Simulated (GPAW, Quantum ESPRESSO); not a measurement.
# Core-hole calculation of the O K edge in Li2O (Fm-3m), part 4 of 5

Aim: the O K edge of Li2O (Fm-3m) by two routes, a Lanczos recursion (XSpectra) and a sum over empty bands (GPAW), to see which features are robust.

Quantum ESPRESSO 7.5 and GPAW 26.7.0; core-hole supercells, plane-wave PAW PBE.

So far. Step 12 (Ground state of the crystal (GPAW)): The mesh shows a gap of 5.06 eV, so the hole is first treated in a charged cell, without the excited electron. Step 13 (Spectrum without a core hole, O atom 1 (GPAW)): Main maxima below 24 eV (height): 2.5 eV (1.83), 8.6 eV (3.96), 13.4 eV (0.55) and 21.8 eV (1.34). 

### Step 15. Spectrum with FCH, O atom 1 (GPAW)

Level of this step: X-ray absorption from dipole matrix elements to empty bands, plane-wave PAW PBE (GPAW).

The holes are 5.6 Å apart. The excited electron is left out and a uniform background balances the charge. After the field has converged, empty bands are computed with the density fixed and the dipole matrix elements are summed.

Contents of xas.py:

```python
import numpy as np
from ase import Atoms
from ase.parallel import parprint, paropen
from gpaw import GPAW, PW, FermiDirac, Mixer, MixerDif, setup_paths
from gpaw.test import gen
setup_paths.insert(0, '.')
gen('O', name='fch1s', xcname='PBE', corehole=(1, 0, 1), write_xml=True)
from gpaw.mpi import world
world.barrier()

atoms = Atoms('O6Li12',
    cell=[[-2.305, -2.305, -4.61],
     [-2.305, -2.305, 4.61],
     [-2.305, 4.61, 2.305]],
    scaled_positions=[[0, 0, 0],
     [0.66666667, 0, 0.33333333],
     [0.5, 0.5, 0],
     [0.33333333, 0, 0.66666667],
     [0.16666667, 0.5, 0.33333333],
     [0.83333333, 0.5, 0.66666667],
     [0.875, 0.625, 0],
     [0.54166667, 0.625, 0.33333333],
     [0.375, 0.125, 0],
     [0.20833333, 0.625, 0.66666667],
     [0.04166667, 0.125, 0.33333333],
     [0.70833333, 0.125, 0.66666667],
     [0.625, 0.875, 0],
     [0.29166667, 0.875, 0.33333333],
     [0.125, 0.375, 0],
     [0.95833333, 0.875, 0.66666667],
     [0.79166667, 0.375, 0.33333333],
     [0.45833333, 0.375, 0.66666667]],
    pbc=True)
atoms.calc = calc = GPAW(legacy_gpaw=True, mode=PW(500, force_complex_dtype=True), xc='PBE', setups={0: 'fch1s'},
    kpts={'size': (4, 4, 4), 'gamma': True}, occupations=FermiDirac(0.02),
    charge=0, mixer=Mixer(0.1, 5, 50), maxiter=150,
    convergence={'density': 0.0001, 'eigenstates': 1e-6}, txt='scf.txt')
energy = atoms.get_potential_energy() + calc.get_reference_energy()
ef = calc.get_fermi_level()
out = dict(energy=energy, fermi=ef, forces=atoms.get_forces().tolist())
parprint(f'all-electron energy {energy:.4f} eV, Fermi level {ef:.4f} eV')
ev = np.array([[calc.get_eigenvalues(k, s) for k in range(len(calc.get_ibz_k_points()))] for s in range(calc.get_number_of_spins())])
out['homo'], out['lumo'], out['counts'] = ev[ev < ef].max(), ev[ev > ef].min(), sorted(set((ev < ef).sum((0, 2)).tolist()))
out['filled'] = (ev[:, 0] < ef).sum(1).tolist()

from ase.units import Ha
from gpaw.xas import dipole_matrix_elements
nb = int(calc.get_number_of_electrons() / 2) + 90
top, nb = nb, nb + 8 + nb // 12
nscf = calc.fixed_density(kpts={'size': (5, 4, 5), 'gamma': True}, nbands=nb,
    convergence={'bands': top, 'eigenstates': 5e-3}, maxiter=60, txt='nscf.txt')
cell = atoms.cell.array
ops = [cell.T @ U.T @ np.linalg.inv(cell.T) for U in nscf.wfs.kd.symmetry.op_scc]
filled = [24]  # bands filled in the ground state, by spin
E = np.arange(-6, 34, 0.1)
fwhm = np.interp(E, [4, 25], [0.9, 3.5])
Y, X, zero, highest = 0, 0, 1e9, 1e9
for spin in range(nscf.get_number_of_spins()):
    wfs = nscf.wfs
    mine = wfs.bd.get_slice()  # this rank's bands
    A = dipole_matrix_elements(wfs.setups[0])
    eps = np.zeros((wfs.kd.nibzkpts, nb))
    d = np.zeros((3, A.shape[1], wfs.kd.nibzkpts, nb), complex)
    for kpt in wfs.kpt_u:
        if kpt.s == spin and 0 in kpt.P_ani:
            eps[kpt.k, mine] = kpt.eps_n * Ha
            d[:, :, kpt.k, mine] = (kpt.weight * wfs.nspins / 2) ** 0.5 * np.inner(A, kpt.P_ani[0])
    world.sum(eps)
    world.sum(d)
    T = np.einsum('amkn,bmkn->abkn', d, d.conj()).real
    T = sum(np.einsum('ai,ijkn,bj->abkn', R, T, R) for R in ops) / len(ops)
    empty = np.ones_like(eps, bool) & (np.arange(nb) >= filled[spin])
    zero, highest = min(zero, eps[empty].min()), min(highest, eps[:, top - 1].min())
    lines = [(eps, T, empty)] if spin == 0 else lines + [(eps, T, empty)]
for eps, T, empty in lines:
    f = np.einsum('aakn->akn', T).reshape(3, -1)
    x = eps.ravel() - zero
    w = np.interp(x, E, fwhm) / 2.35482
    g = np.exp(-0.5 * ((E[:, None] - x) / w) ** 2) / (w * (2 * np.pi) ** 0.5)
    Y = Y + (f * empty.ravel()) @ g.T
    X = X + (f * ~empty.ravel()) @ g.T
out.update(E=E.round(2).tolist(), xas=Y.tolist(), xes=X.tolist(), zero=zero, valid=highest - zero, nk=len(eps), nb=nb)
for i in range(0, len(E), 10):
    parprint(f'{E[i]:7.2f}', *(f'{v:10.3e}' for v in Y[:, i]))
import json
with paropen('out.json', 'w') as f:
    json.dump(out, f)
```

On the command line:

```sh
$ OMP_NUM_THREADS=1 mpirun -n 4 gpaw python xas.py
```

Numbers of over 12 decimals in the logs are rounded to 6 here.

Output:

```text
Input parameters:
  convergence: {density: 0.0001,
                eigenstates: 1e-06}
  kpts: {gamma: True,
         size: (4, 4, 4)}
  maxiter: 150
  mixer: {backend: pulay,
          beta: 0.1,
          method: separate,
          nmaxold: 5,
          weight: 50}
  mode: {ecut: 500.0,
         force_complex_dtype: True,
         name: pw}
  occupations: {fixmagmom: False,
                name: fermi-dirac,
                width: 0.02}
  setups: {0: fch1s}
  xc: PBE

Initialize ...

[... PAW data sets ...]

Reference energy: -14123.768717  # eV

Spin-paired calculation

[... convergence settings ...]
Symmetries present (total): 4
  [... symmetry matrices ...]

64 k-points: 4 x 4 x 4 Monkhorst-Pack grid + [1/8,1/8,1/8]
24 k-points in the irreducible part of the Brillouin zone
       k-points in crystal coordinates                weights
   0:     0.00000000    0.00000000    0.00000000          1/64
   1:     0.00000000    0.00000000    0.25000000          2/64
   2:     0.00000000    0.00000000    0.50000000          1/64
   3:     0.00000000    0.25000000    0.00000000          2/64
   4:     0.00000000    0.25000000    0.25000000          4/64
   5:     0.00000000    0.25000000    0.50000000          2/64
   6:     0.00000000    0.50000000    0.00000000          1/64
   7:     0.00000000    0.50000000    0.25000000          2/64
   8:     0.00000000    0.50000000    0.50000000          1/64
   9:     0.25000000   -0.25000000    0.00000000          4/64
          ...
  23:     0.50000000    0.50000000    0.50000000          2/64

Wave functions: Plane wave expansion
  Cutoff energy: 500.000 eV
  Number of coefficients (min, max): 3710, 3747
  Pulay-stress correction: 0.000000 eV/Ang^3 (de/decut=0.000000)
  Using FFTW library
  Wavefunction extrapolation:
    Improved wavefunction reuse through dual PAW basis

Occupation numbers: Fermi-Dirac:
  width: 0.0200  # eV

Eigensolver
   Davidson(niter=2)

Densities:
  Coarse grid: 30*30*30 grid
  Fine grid: 60*60*60 grid
  Total Charge: 1.000000

Density mixing:
  Method: separate
  Backend: pulay
  Linear mixing parameter: 0.1
  old densities: 5
  Width of damping distribution: 1.1
  Damping of long wavelength oscillations: 50

[... Hamiltonian set-up ...]
Number of atoms: 18
Number of atomic orbitals: 72
Number of bands in calculation: 33
Number of valence electrons: 48
Bands to converge: occupied

... initialized

Initializing position-dependent things.

Density initialized from atomic densities
Creating initial wave functions:
  33 bands from LCAO basis set

                Li

              Li
                LiO  Li
                   O
         Li O Li    Li O
             Li Li
              LiO   Li
                  O
             Li

Atomic positions and initial magnetic moments

Positions:
   0 O      0.000000    0.000000    0.000000    ( 0.0000,  0.0000,  0.0000)
   1 O     -2.305000   -0.000000   -2.305000    ( 0.0000,  0.0000,  0.0000)
   2 O     -2.305000   -2.305000    0.000000    ( 0.0000,  0.0000,  0.0000)
   3 O     -2.305000    2.305000    0.000000    ( 0.0000,  0.0000,  0.0000)
   4 O     -2.305000   -0.000000    2.305000    ( 0.0000,  0.0000,  0.0000)
   5 O     -4.610000    0.000000    0.000000    ( 0.0000,  0.0000,  0.0000)
   6 Li    -3.457500   -3.457500   -1.152500    ( 0.0000,  0.0000,  0.0000)
[...]
15 Li    -5.762500   -1.152500    1.152500    ( 0.0000,  0.0000,  0.0000)
  16 Li    -3.457500   -1.152500   -1.152500    ( 0.0000,  0.0000,  0.0000)
  17 Li    -3.457500    1.152500    1.152500    ( 0.0000,  0.0000,  0.0000)

Unit cell:
           periodic     x           y           z      points  spacing
  1. axis:    yes   -2.305000   -2.305000   -4.610000    30     0.1558
  2. axis:    yes   -2.305000   -2.305000    4.610000    30     0.1774
  3. axis:    yes   -2.305000    4.610000    2.305000    30     0.1630

  Lengths:   5.646074   5.646074   5.646074
  Angles:   80.405932 120.000000 109.471221

Effective grid spacing dv^(1/3) = 0.1759

iter:   1  -110.935203
iter:   2  -108.331348   -1.45  -0.83
iter:   3  -105.025609   -1.16  -0.90
iter:   4  -104.802944   -2.38  -1.11
iter:   5  -104.884235   -2.18  -1.31
iter:   6  -104.864163   -2.29  -2.03
iter:   7  -104.862825c  -4.01  -1.97
iter:   8  -104.834367   -3.36  -2.00
iter:   9  -104.830093   -3.24  -2.28
iter:  10  -104.828418c  -4.43  -2.68
iter:  11  -104.828431c  -5.18  -3.22
iter:  12  -104.828454c  -6.08c -3.36
iter:  13  -104.828457c  -5.87  -3.50
iter:  14  -104.828502c  -5.60  -3.54
iter:  15  -104.828462c  -5.71  -3.44
iter:  16  -104.828462c  -6.89c -4.17c

Converged after 16 iterations.

Dipole moment: (0.000000, -0.000000, 0.000000) |e|*Ang

Energy contributions relative to reference atoms: (reference = -14123.768717)

Kinetic:        +88.703196
Potential:      -94.577607
External:        +0.000000
XC:             -99.155726
Entropy (-ST):   -0.000000
Local:           +0.201675
SIC:             +0.000000
--------------------------
Free energy:   -104.828462
Extrapolated:  -104.828462

Showing only first 2 kpts
 Kpt  Band  Eigenvalues  Occupancy
  0    22      1.75439    2.00000
  0    23      1.76019    2.00000
  0    24      6.52445    0.00000
  0    25      8.51701    0.00000

  1    22      1.49774    2.00000
  1    23      1.66350    2.00000
  1    24      6.92092    0.00000
[...]
Fermi level: 2.96158

Gap: 4.678 eV
Transition (v -> c):
  (s=0, k=0, n=23, [0.00, 0.00, 0.00]) -> (s=0, k=2, n=24, [0.00, 0.00, 0.50])
Direct/indirect transitions are different
Direct gap: 4.764 eV
Transition at: (s=0, k=0, n=23, [0.00, 0.00, 0.00])

Forces in eV/Ang:
  0 O     0.00000   -0.00000    0.00000
  1 O    -0.00878    0.00878    0.00000
  2 O     0.00000    0.00000    0.00000
  3 O     0.00878   -0.00878    0.00000
  4 O     0.34995   -0.34995    0.00000
  5 O    -0.34995    0.34995    0.00000
  6 Li    0.61613    0.61613   -0.58474
[...]
15 Li    0.60610   -0.47699   -0.61580
 16 Li   -0.07844   -0.05126    0.07836
 17 Li   -0.05126   -0.07844    0.07836
Scalar-relativistic atomic PBE calculation for O (Oxygen, Z=8)
Core hole in 1s state (1s occupation: 1.0)
300 radial gridpoints.
|------------------------------------------------|
|------------------------------------------------|
[... the atom generator's iteration count ...]

Energy contributions:
-------------------------
Kinetic:      +54.482386
XC:            -6.221029
Potential:   -102.872811
-------------------------
Total:        -54.611454

state      eigenvalue         ekin         rmax
-----------------------------------------------
1s^1.0 :   -21.894578    30.998381        0.126
2s^2.0 :    -1.608483     4.112072        0.796
2p^4.0 :    -1.062351     3.814965        0.685
-----------------------------------------------
(units: Bohr and Hartree)

Generating PAW setup
Kinetic energy of the core from tauc = 31.023928
Cutoffs:
rc(s)=1.300
rc(p)=1.130
rc(d)=1.170
rc(vbar)=1.300
rc(comp)=1.260
rc(nct)=1.300

Kinetic energy of the core states: 30.998381
Charge: 1.0
Core electrons: 1.0
Valence electrons: 6.0
Pseudo-core charge: 0.000187
Shape function alpha=6.299
Pseudo-electron charge 5.288669
state    eigenvalue         norm
--------------------------------
2s(2) :    -1.608483     1.066038
*s    :    -0.608483
2p(4) :    -1.062351     0.789101
*p    :    -0.062351
*d    :     0.000000
--------------------------------

Diagonalizing with gridspacing h=0.050

state   all-electron     PAW
-------------------------------
2s:      -1.608483    -1.609927
2p:      -1.062351    -1.068630
*d:                   -0.061610
*f:                   -0.013338
-------------------------------
all-electron energy -14228.5972 eV, Fermi level 2.9616 eV
[...]
31.00  3.869e-05  3.869e-05  3.891e-05
  32.00  3.823e-05  3.823e-05  3.846e-05
  33.00  3.710e-05  3.710e-05  3.750e-05
```

The O K spectrum, O atom 1, full core hole (charged cell) (energy from the lowest empty level; intensity scaled to a mean of 1 over the first 20 eV):

```csv
E (eV),intensity
-2.0,0.00
-0.5,0.01
1.0,0.86
2.5,1.99
4.0,0.15
5.5,1.25
7.0,3.49
8.5,1.51
10.0,0.34
11.5,0.21
13.0,0.44
14.5,0.38
16.0,0.53
17.5,0.94
19.0,0.93
20.5,1.21
22.0,1.05
23.5,0.54
25.0,0.40
26.5,0.45
28.0,0.53
29.5,0.57
```

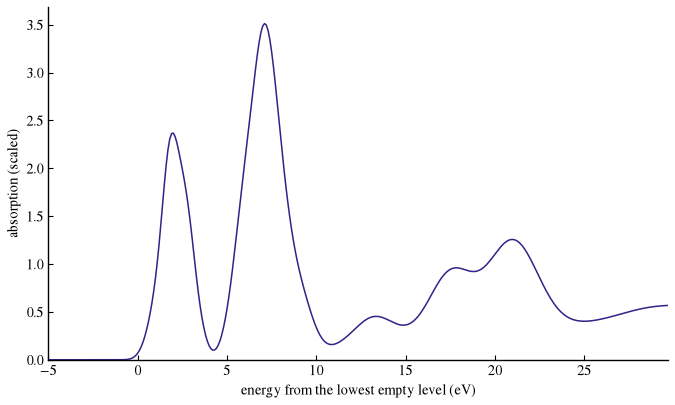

The O K edge, O atom 1, full core hole (charged cell): main maxima at 2.0, 7.1 and 21.0 eV.

Main maxima below 24 eV (height): 2.0 eV (2.37), 7.1 eV (3.51), 13.4 eV (0.45) and 21.0 eV (1.26). 

The hole costs E(hole) − E(ground) = 533.96 eV, and the lowest empty level of the hole cell on the spectrum's mesh lies at 6.52 eV, which puts the zero at 540.48 eV. With the free-atom term of -8.91 eV for this edge, the photon energy is 531.57 eV.

(Continued in part 5 of 5.)

[Banner, clock and machine lines of the logs are left out without a mark of their own.]

[Logs are printed without paths, hosts, clocks, repeated set-up lines and the standing remarks that a program may print on its own settings, such as how far it seeks lower states.]

[Hosts, paths, dates, database ids (printed as entryN), source tags and the programs' standing remarks are cut or masked in the printed files.]

[Lists of maxima count a maximum above −3 eV only where it reaches 4 % of the highest in the window and stands out from its surroundings by 2 % of it (1.5 % where it reaches 55 %); shoulders and weaker maxima are passed over, and of the rest the first, up to two pre-edge ones and the few strongest are named.]
